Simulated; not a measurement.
# ZrO2 (Pca2_1): V_O (site 1), q = +2

Wanted: the geometry of V_O (site 1) at charge +2 in ZrO2 (Pca2_1), and the states that it brings. We take a cell of 96 host atoms with 1 O taken out.

Program: an electronic-structure code. Level of theory: plane-wave PAW DFT, PBEsol; relaxation and single points of a defect supercell at fixed charge in a uniform background. Results are calculated unless marked as measured.

## 1. The structure

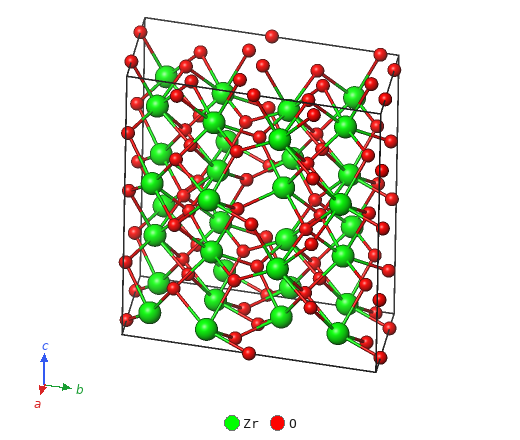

Start, viewed slightly off an axis; zirconium green, oxygen red. Bonds to atoms that aren't drawn are left out. Some periodic images of atoms are drawn too.

The cell holds 95 atoms: 32 Zr and 63 O. Its edges and angles: a = 10.514 Å, b = 11.386 Å, c = 10.141 Å, α = 90.0°, β = 90.0°, γ = 62.5°. It derives from ZrO2 (space group Pca2_1). Nearest the centre at fractional (0.549, 0.535, 0.554): Zr79 at 2.03 Å, Zr77 at 2.15 Å, Zr4 at 2.15 Å, O91 at 2.53 Å, O42 at 2.72 Å, O90 at 2.72 Å, O48 at 2.81 Å, O61 at 2.82 Å. The cell carries charge +2.

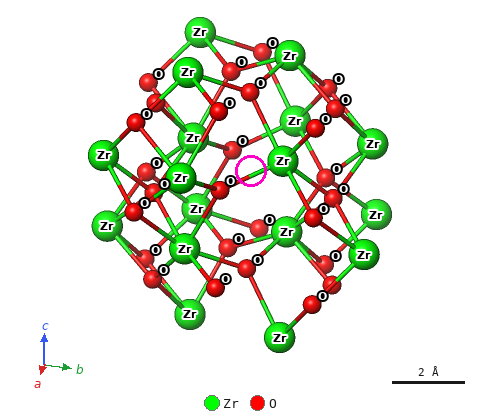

The atoms within 5 Å of the centre. A ring marks the centre wherever it is empty.

Known beforehand: the electronic dielectric constant, (5.41, 5.73, 5.43), and the static one, (22.67, 29.02, 27.41), from a response run on this crystal (DFPT, PBEsol) at that run's own cell.

The cell's shortest repeat is 10.1 Å.

## 2. Geometry, PBEsol

Each atom starts 0.05 Å or so off its site in a random direction. Forces are taken at one point at (¼, ¼, ¼). The cell holds 2 electrons fewer than the neutral one, with a uniform background that keeps it neutral on the whole.

qp2.relax/input.yaml

```yaml
crystal:
  lattice:
    - [10.51374464, 0.0, 0.0]
    - [5.25687232, 10.1001496, 0.0]
    - [0.0, 0.0, 10.14110943]
  atoms:
    - { symbol: Zr, position: [0.08243083, 0.86641349, 0.37366261] }
    - { symbol: Zr, position: [0.33243083, 0.36641349, 0.37366261] }
[... 1 atom line left out ...]
    - { symbol: Zr, position: [0.44884432, 0.63358651, 0.37366261] }
[... 4 atom lines left out ...]
    - { symbol: O, position: [0.2504575, 0.73094175, 0.25003859] }
    - { symbol: O, position: [0.5004575, 0.23094175, 0.25003859] }
[... 1 atom line left out ...]
    - { symbol: O, position: [0.45105873, 0.46502243, 0.30429929] }
    - { symbol: O, position: [0.16608115, 0.53497757, 0.30429929] }
[... 2 atom lines left out ...]
    - { symbol: O, position: [0.48139925, 0.76905825, 0.25003859] }
[... 9 atom lines left out ...]
    - { symbol: Zr, position: [0.33243083, 0.36641349, 0.87366261] }
[... 1 atom line left out ...]
    - { symbol: Zr, position: [0.44884432, 0.63358651, 0.87366261] }
    - { symbol: Zr, position: [0.16756917, 0.63358651, 0.62366261] }
[... 1 atom line left out ...]
    - { symbol: Zr, position: [0.05115568, 0.36641349, 0.62366261] }
    - { symbol: Zr, position: [0.30115568, 0.86641349, 0.62366261] }
    - { symbol: O, position: [0.2504575, 0.73094175, 0.75003859] }
    - { symbol: O, position: [0.5004575, 0.23094175, 0.75003859] }
[... 1 atom line left out ...]
    - { symbol: O, position: [0.45105873, 0.46502243, 0.80429929] }
    - { symbol: O, position: [0.16608115, 0.53497757, 0.80429929] }
[... 2 atom lines left out ...]
    - { symbol: O, position: [0.48139925, 0.76905825, 0.75003859] }
[... 1 atom line left out ...]
    - { symbol: O, position: [0.33391885, 0.46502243, 0.55429929] }
[... 4 atom lines left out ...]
    - { symbol: O, position: [0.01860075, 0.23094175, 0.50003859] }
    - { symbol: O, position: [0.26860075, 0.73094175, 0.50003859] }
    - { symbol: Zr, position: [0.58243083, 0.86641349, 0.37366261] }
    - { symbol: Zr, position: [0.83243083, 0.36641349, 0.37366261] }
    - { symbol: Zr, position: [0.69884432, 0.13358651, 0.37366261] }
[... 1 atom line left out ...]
    - { symbol: Zr, position: [0.66756917, 0.63358651, 0.12366261] }
[... 1 atom line left out ...]
    - { symbol: Zr, position: [0.55115568, 0.36641349, 0.12366261] }
[... 1 atom line left out ...]
    - { symbol: O, position: [0.7504575, 0.73094175, 0.25003859] }
[... 2 atom lines left out ...]
    - { symbol: O, position: [0.95105873, 0.46502243, 0.30429929] }
    - { symbol: O, position: [0.66608115, 0.53497757, 0.30429929] }
[... 1 atom line left out ...]
    - { symbol: O, position: [0.73139925, 0.26905825, 0.25003859] }
[... 10 atom lines left out ...]
    - { symbol: Zr, position: [0.83243083, 0.36641349, 0.87366261] }
[... 2 atom lines left out ...]
    - { symbol: Zr, position: [0.66756917, 0.63358651, 0.62366261] }
    - { symbol: Zr, position: [0.91756917, 0.13358651, 0.62366261] }
    - { symbol: Zr, position: [0.55115568, 0.36641349, 0.62366261] }
[... 1 atom line left out ...]
    - { symbol: O, position: [0.7504575, 0.73094175, 0.75003859] }
    - { symbol: O, position: [1.0004575, 0.23094175, 0.75003859] }
[... 1 atom line left out ...]
    - { symbol: O, position: [0.95105873, 0.46502243, 0.80429929] }
    - { symbol: O, position: [0.66608115, 0.53497757, 0.80429929] }
[... 1 atom line left out ...]
    - { symbol: O, position: [0.73139925, 0.26905825, 0.75003859] }
[... 2 atom lines left out ...]
    - { symbol: O, position: [0.83391885, 0.46502243, 0.55429929] }
    - { symbol: O, position: [0.4995425, 0.76905825, 0.50003859] }
    - { symbol: O, position: [0.7495425, 0.26905825, 0.50003859] }
    - { symbol: O, position: [0.79894127, 0.03497757, 0.55429929] }
    - { symbol: O, position: [0.51860075, 0.23094175, 0.50003859] }
    - { symbol: O, position: [0.76860075, 0.73094175, 0.50003859] }
  host:
    repeats: [2, 1, 2]
    atoms:
      - { symbol: Zr, position: [0.16486166, 0.86641349, 0.74732522] }
      - { symbol: Zr, position: [0.66486166, 0.36641349, 0.74732522] }
      # ... 22 more atoms of the perfect host
total_charge: 2
basis:
  ecutwfc: 420
  xc_grid: 2
hamiltonian:
  xc: pbesol
  pseudopotentials: { kind: paw, paw: { folder: soft_1 }, xc_functional: pbe }
kpoints:
  mp_grid: { grid: [1, 1, 1], shift: [0.25, 0.25, 0.25] }
scf:
  occupations: { method: fixed }
  max_iter: 80
output:
  forces: true
  charged_corrections:
    epsilon: [5.41, 5.73, 5.43]
    static_epsilon: [22.67, 29.02, 27.41]
    defect_position: [0.548941, 0.534978, 0.554299]
relax:
  f_tol: 0.02
  max_steps: 80
  random_displacement: { amplitude: 0.05, seed: 9243 }
checkpoint:
  write: "../qp2.relax.run"
  compress: false
  write_wavefunctions: true
  write_every: 100000
```

Command:

```console
$ dft run input.yaml --threads 8 --pin off --max-ram 15073MiB --backend cpu --events-out ev --progress --plain --runs-dir out
```

Numbers of over 12 decimals in the logs are rounded to 6 here.

Log:

```text
[... repeated set-up lines and file paths are left out, and long positions are rounded to six places ...]
Engine: dft, aarch64-unknown-linux-gnu
Pseudopotentials: kind: paw
Pseudopotential: Zr, paw, valence charge 12, recommended cutoff 420 eV (normal), soft_1/Zr.paw
Pseudopotential: O, paw, valence charge 6, recommended cutoff 420 eV (normal), soft_1/O.paw
Functional definition: PBEsol
  exchange = pbesol_x
  correlation = pbesol_c
Crystal: 95 atoms, lattice volume = 1076.888 Å³
Basis set: ecut = 420 eV, 21045 PW (Γ), exchange–correlation on 144×160×144 points (8 copies of the dense FFT grid, shifted against one another)
Bands: 475, of which v1, the nominal top of the filled ones, is band 380 counted from 1 (379 counted from 0)
Symmetry: 1 space group operations
k-points: 1
Non-local potential: Zr, projectors of the file, l = 0: 3, l = 1: 2, l = 2: 2, l = 3: 1
Non-local potential: O, projectors of the file, l = 0: 2, l = 1: 2, l = 2: 1
PAW form: soft (Blöchl's): semilocal exchange-correlation on the pseudo side does not see the compensation charge
PAW frozen core: Zr, regenerated for the run's functional, and the local potential with it (the file was generated under x = pbe(κ = 0.804, μ = 0.219515), c = pbe(β = 0.066725))
PAW frozen core: O, regenerated for the run's functional, and the local potential with it (the file was generated under x = pbe(κ = 0.804, μ = 0.219515), c = pbe(β = 0.066725))
PAW one-centre angular grid: Zr, 590 points (default); XC on 64 Gauss nodes
PAW one-centre angular grid: O, 110 points (default); XC on 64 Gauss nodes
Initial density: superposition of atomic densities (chi_scale 0.1, normalization cell, long waves kept (reshape's long-wave potential 0.25 eV rms))
Initial wavefunctions: pseudopotential atomic-orbital guess
Functional: x = pbesol(κ = 0.804, μ = 0.123457), c = pbesol(β = 0.046)
SCF iter   1: F=—  HF=-167647.620039 eV  |F-HF|=—  |Δ(HF+E_count)|=         —  Δρ=5.51e-2  dr2=2.95e1  ethr=3.10e-3  ⟨swp⟩=4.0  Hψ=1446  notcnv=0  defer=93
preconditioner: auto → Resta (q_TF=auto, 2.574 Å⁻¹)  ε∞=4.2  [insulator: Δε(μ)=1.856 eV  Ē_g=16.759 eV  n_scr=320 (ndim 8)  ℏωp=29.9 eV  f_vac=0.000  ε∞_Penn≈4.2]
SCF iter   2: F=—  HF=-167644.558543 eV  |F-HF|=—  |Δ(HF+E_count)|=    3.06e0  Δρ=3.23e-2  dr2=9.02e0  ethr=3.10e-3  ⟨swp⟩=4.0  Hψ=762  notcnv=0  defer=92
SCF iter   3: F=—  HF=-167643.977252 eV  |F-HF|=—  |Δ(HF+E_count)|=   5.81e-1  Δρ=1.57e-2  dr2=2.79e0  ethr=1.19e-3  ⟨swp⟩=3.0  Hψ=739  notcnv=0  defer=93
SCF iter   4: F=—  HF=-167643.455181 eV  |F-HF|=—  |Δ(HF+E_count)|=   5.22e-1  Δρ=3.25e-3  dr2=8.32e-2  ethr=3.67e-4  ⟨swp⟩=2.0  Hψ=757  notcnv=0  defer=93
SCF iter   5: F=—  HF=-167643.500549 eV  |F-HF|=—  |Δ(HF+E_count)|=   4.54e-2  Δρ=1.33e-3  dr2=1.86e-2  ethr=1.09e-5  ⟨swp⟩=3.0  Hψ=636  notcnv=0  defer=93
SCF iter   6: F=—  HF=-167643.499375 eV  |F-HF|=—  |Δ(HF+E_count)|=   1.17e-3  Δρ=4.96e-4  dr2=2.23e-3  ethr=2.45e-6  ⟨swp⟩=2.0  Hψ=639  notcnv=0  defer=93
SCF iter   7: F=—  HF=-167643.501690 eV  |F-HF|=—  |Δ(HF+E_count)|=   2.31e-3  Δρ=1.43e-4  dr2=2.19e-4  ethr=2.94e-7  ⟨swp⟩=2.0  Hψ=724  notcnv=0  defer=93
SCF iter   8: F=—  HF=-167643.501791 eV  |F-HF|=—  |Δ(HF+E_count)|=   1.01e-4  Δρ=7.22e-5  dr2=4.82e-5  ethr=2.88e-8  ⟨swp⟩=2.0  Hψ=733  notcnv=0  defer=93
SCF iter   9: F=-167643.501789 eV  HF=-167643.501792 eV  |F-HF|=3.27e-6  |Δ(HF+E_count)|=   8.14e-7  Δρ=2.94e-5  dr2=7.84e-6  ethr=1.32e-9  ⟨swp⟩=2.0  Hψ=1496  notcnv=0
SCF 1 converged in 9 iterations: F = -167643.501789 eV  dr2 = 7.84e-6
  greatest PAW one-centre occupation: 0.996 electrons in one spin orbital (limit 2), on the Zr atom at site 1 (counted from 0), in its partial waves of l = 0
relax step   1: F+E_penalty+E_count = -167643.50178870 eV  Δ(F+E_penalty+E_count) = +0.000e0 eV  max|allowed force component| = 3.985e0 eV/Å  Δτ_max = 0.0000 Å  (9 SCF iters, dr2 threshold 1.00e-5 eV, accepted)
[... the SCF cycles and remarks between the steps are left out from here to the last step ...]
relax step   2: F+E_penalty+E_count = -167646.83835055 eV  Δ(F+E_penalty+E_count) = -3.337e0 eV  max|allowed force component| = 8.857e-1 eV/Å  Δτ_max = 0.1949 Å  (6 SCF iters, dr2 threshold 1.00e-4 eV, accepted)
relax step   3: F+E_penalty+E_count = -167647.57569665 eV  Δ(F+E_penalty+E_count) = -7.373e-1 eV  max|allowed force component| = 2.766e-1 eV/Å  Δτ_max = 0.2000 Å  (7 SCF iters, dr2 threshold 4.90e-5 eV, accepted)
relax step   4: F+E_penalty+E_count = -167647.59646162 eV  Δ(F+E_penalty+E_count) = -2.076e-2 eV  max|allowed force component| = 6.686e-2 eV/Å  Δτ_max = 0.0791 Å  (6 SCF iters, dr2 threshold 4.78e-6 eV, accepted)
relax step   5: F+E_penalty+E_count = -167647.59846681 eV  Δ(F+E_penalty+E_count) = -2.005e-3 eV  max|allowed force component| = 2.246e-2 eV/Å  Δτ_max = 0.0398 Å  (7 SCF iters, accepted)
SCF iter   1: F=—  HF=-167647.597052 eV  |F-HF|=—  |Δ(HF+E_count)|=         —  Δρ=2.31e-4  dr2=3.48e-4  ethr=4.51e-7  ⟨swp⟩=5.0  Hψ=913  notcnv=0  defer=93
SCF iter   2: F=—  HF=-167647.597012 eV  |F-HF|=—  |Δ(HF+E_count)|=   3.91e-5  Δρ=1.25e-4  dr2=1.04e-4  ethr=4.58e-8  ⟨swp⟩=2.0  Hψ=855  notcnv=0  defer=89
SCF iter   3: F=—  HF=-167647.597004 eV  |F-HF|=—  |Δ(HF+E_count)|=   8.79e-6  Δρ=6.50e-5  dr2=3.69e-5  ethr=1.37e-8  ⟨swp⟩=2.0  Hψ=624  notcnv=0  defer=89
SCF iter   4: F=—  HF=-167647.598718 eV  |F-HF|=—  |Δ(HF+E_count)|=   1.71e-3  Δρ=1.08e-5  dr2=9.80e-7  ethr=4.86e-9  ⟨swp⟩=2.0  Hψ=637  notcnv=0  defer=89
SCF iter   5: F=—  HF=-167647.598718 eV  |F-HF|=—  |Δ(HF+E_count)|=   1.92e-7  Δρ=3.42e-6  dr2=1.06e-7  ethr=1.29e-10  ⟨swp⟩=2.0  Hψ=605  notcnv=0  defer=89
SCF iter   6: F=-167647.598718 eV  HF=-167647.598718 eV  |F-HF|=3.19e-8  |Δ(HF+E_count)|=   3.92e-8  Δρ=2.39e-6  dr2=5.07e-8  ethr=1.32e-11  ⟨swp⟩=4.0  Hψ=1368  notcnv=0
SCF 6 converged in 6 iterations: F = -167647.598718 eV  dr2 = 5.07e-8
relax step   6: F+E_penalty+E_count = -167647.59871822 eV  Δ(F+E_penalty+E_count) = -2.514e-4 eV  max|allowed force component| = 2.722e-3 eV/Å  Δτ_max = 0.0099 Å  (6 SCF iters, accepted)
NSCF: frozen V_eff on 1 k-points
the band table was solved once a step of the walk had ended and its energy, with any forces and stress, was formed, with the checks that follow a solve (1968 applications of the Hamiltonian). They found nothing against the state; [...]
SCF converged after 6 iterations
Free energy (F): -167647.598718 eV
Harris-Foulkes:  -167647.598718 eV  (|F-HF|=3.19e-8)
Internal energy: -167647.598718 eV  (E = F + TS)
E sigma→0 (E₀):  -167647.598718 eV
Fermi energy:    10.963018 eV
--- Per-component energies (eV) ---
  E_band       = -2509.940697
  E_kinetic    = 20748.020575
  E_local      = -37220.062252  (includes V_loc(G=0)·N_el)
  E_nonlocal   = 5661.471846
  E_hartree    = 12827.051503
  E_xc         = -9411.434820
  E_vxc        = -11604.982804  (∫ρ·V_xc dr)
  E_paw        = -102976.958555  (= ΣΔE_a)
  E_vpaw       = -5748.536378  (= ΣTr[D̂ρ^β])
  E_aug_tail   = 0.048072  (compensation charges beyond the density's cutoff)
  E_ewald      = -57283.261297
  E_core_change = 7.526210  (= ΣΔE_core)
  E_smearing   = -0.000000  (= −TS)
  E_closure    = -0.000000  (closes the sum)
  E_deformation_potential = 42.166351  (in the stress; not in F)
  Σ components = -167647.598718   (vs F -167647.598718, Δ=0.00e0)
--- Forces (eV/Å), atoms counted from 1 ---
  atom   1  Zr    -0.00145755     0.00101475    -0.00117594
  atom   2  Zr    -0.00052890     0.00088217    -0.00201674
  [... 1 atom left out ...]
  atom   4  Zr     0.00005789    -0.00158687    -0.00003098
  [... 37 atoms left out ...]
  atom  42  O     -0.00012666    -0.00066516     0.00012751
  [... 5 atoms left out ...]
  atom  48  O      0.00104775     0.00109052    -0.00019110
  [... 12 atoms left out ...]
  atom  61  O      0.00021324    -0.00082323     0.00040007
  [... 15 atoms left out ...]
  atom  77  Zr    -0.00143189    -0.00013930     0.00048998
  [... 1 atom left out ...]
  atom  79  Zr     0.00098372     0.00158602     0.00211412
  [... 5 atoms left out ...]
  atom  85  O      0.00272211     0.00191749    -0.00221381
  [... 4 atoms left out ...]
  atom  90  O      0.00165729    -0.00052561     0.00075213
  atom  91  O     -0.00157671     0.00063041     0.00003363
  atom  92  O     -0.00041814     0.00014188    -0.00038469
  [... 3 atoms left out ...]
  max |Σ_I F_I| component: 2.93e-5 eV/Å
--- Charged-cell corrections in eV (Makov–Payne, q = +2.000 e, ε = [22.670, 29.020, 27.410]) ---
  F (periodic)     = -167647.598718  (uncorrected; the corrections below are reported, never added to it)
  E_corr1          = +0.306279  (monopole, q²α_M/2ε̄L, of the cell on which ε is isotropic)
  F Makov-Payne    = -167647.292439  (F + E_corr1; no measured alignment; for a localised charge, not one spread in a band: unchecked)
  no potential alignment in this run, which stands beside a crystal: run the host's input off dft write-host-input, and read the two finished runs by dft place-levels (neither reads a slab, a wire or a sheet, whose cell leaves a vacuum)
--- Band table (eV) ---
  k-point 0: bands = ["-36.5071", "-36.3976", "-36.3640", "-36.3547", [... 467 left out ...] "17.8243", "17.8661", "17.9015", "17.9227"]
--- Relaxed structure (6 steps of the walk, 6 accepted, 0 SCFs on fresh bases) ---
  F+E_penalty+E_count = -167647.59871822 eV   max|allowed force component| = 2.722e-3 eV/Å
  atoms:
    - { symbol: Zr, position: [0.080684, 0.869121, 0.374564] }
    - { symbol: Zr, position: [0.332717, 0.366960, 0.374163] }
    [... 1 atom left out ...]
    - { symbol: Zr, position: [0.437394, 0.641712, 0.357746] }
    [... 37 atoms left out ...]
    - { symbol: O, position: [0.355401, 0.473936, 0.547411] }
    [... 5 atoms left out ...]
    - { symbol: O, position: [0.271935, 0.731292, 0.497000] }
    [... 12 atoms left out ...]
    - { symbol: O, position: [0.658954, 0.533858, 0.303677] }
    [... 15 atoms left out ...]
    - { symbol: Zr, position: [0.683741, 0.638788, 0.633954] }
    [... 1 atom left out ...]
    - { symbol: Zr, position: [0.551908, 0.345905, 0.635264] }
    [... 5 atoms left out ...]
    - { symbol: O, position: [0.658947, 0.523836, 0.781747] }
    [... 4 atoms left out ...]
    - { symbol: O, position: [0.826538, 0.469267, 0.547997] }
    - { symbol: O, position: [0.515786, 0.734766, 0.501810] }
    - { symbol: O, position: [0.735673, 0.280934, 0.503911] }
    [... 3 atoms left out ...]
```

It took 1.9 min on 8 threads of Arm Neoverse V1, shared host; peak memory 3 GiB.

Relaxation path:

```tsv
step	energy less that of the first step (eV)	largest force component (eV/Å)
1	0.0000	3.9846
2	-3.3366	0.8857
3	-4.0739	0.2766
4	-4.0947	0.0669
5	-4.0967	0.0225
6	-4.0969	0.0027
```

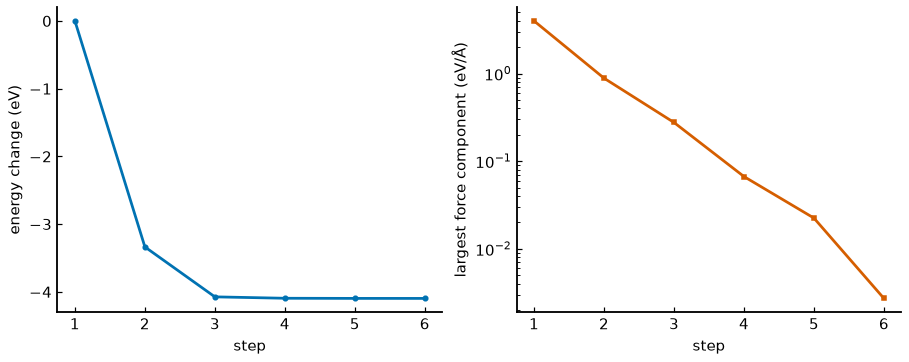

Energy and largest force along the relaxation.

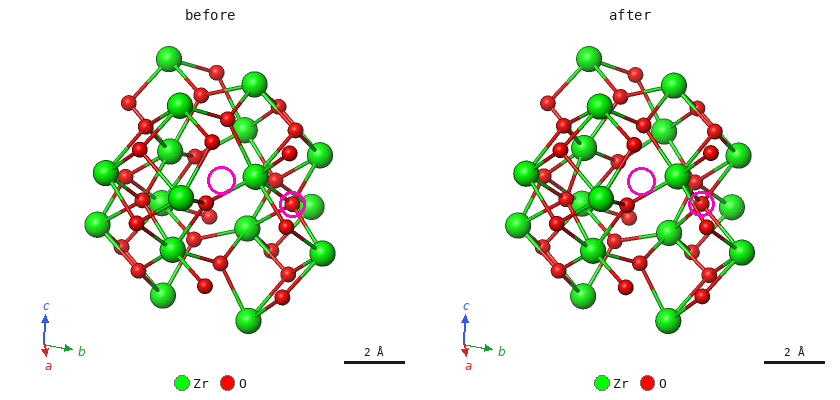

Before and after: the atoms that start within 5 Å of the centre. O91, which moves most, is ringed if it is among them. A ring with no atom in it marks the empty centre.

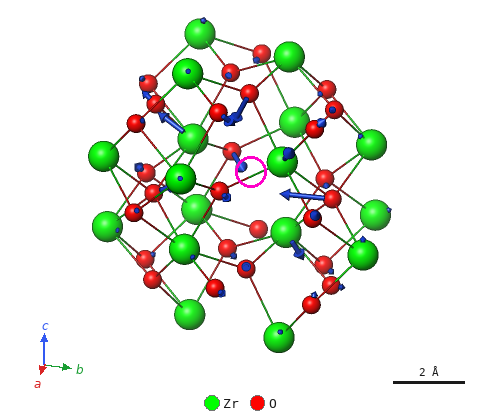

Displacements in the relaxation from the typed sites near the centre, exaggerated, the mean shift taken out; the longest in the cell stands for 0.34 Å. A ring marks the centre wherever it is empty.

The atoms that moved most (Å, from the sites as typed, ahead of the random displacement, the mean shift of all atoms taken out):

```tsv
atom	dx	dy	dz	length
O91	-0.008	-0.341	0.022	0.341
O42	0.274	0.096	-0.066	0.298
O85	-0.132	-0.107	-0.224	0.281
Zr79	-0.098	-0.201	0.122	0.255
Zr77	0.199	0.058	0.109	0.234
Zr4	-0.076	0.088	-0.157	0.195
O92	-0.082	0.126	0.044	0.156
O84	-0.086	0.087	-0.089	0.151
```

The largest force component ends at 0.0027 eV/Å, within the tolerance of 0.02 eV/Å. The energy fell by 4.10 eV, counted from the randomly displaced start.

The atoms nearest to the centre after the run:

```tsv
atom	distance (Å)
O91	2.202
Zr79	2.291
Zr4	2.347
Zr77	2.368
O42	2.436
O85	2.557
O90	2.658
O92	2.691
```

[end of part 1 of 2]

[Logs are printed without paths, hosts, clocks, repeated set-up lines and the standing remarks that a program may print on its own settings, such as how far it seeks lower states.]

[Hosts, paths, dates, database ids (printed as entryN), source tags and the programs' standing remarks are cut or masked in the printed files.]

[A defect's name tells the site on which it was built; relaxed atoms can leave that site.]

[For some hosts the program warned that the k-mesh of the response run may be too coarse for force constants and the static dielectric constant; such warnings are not shown here.]
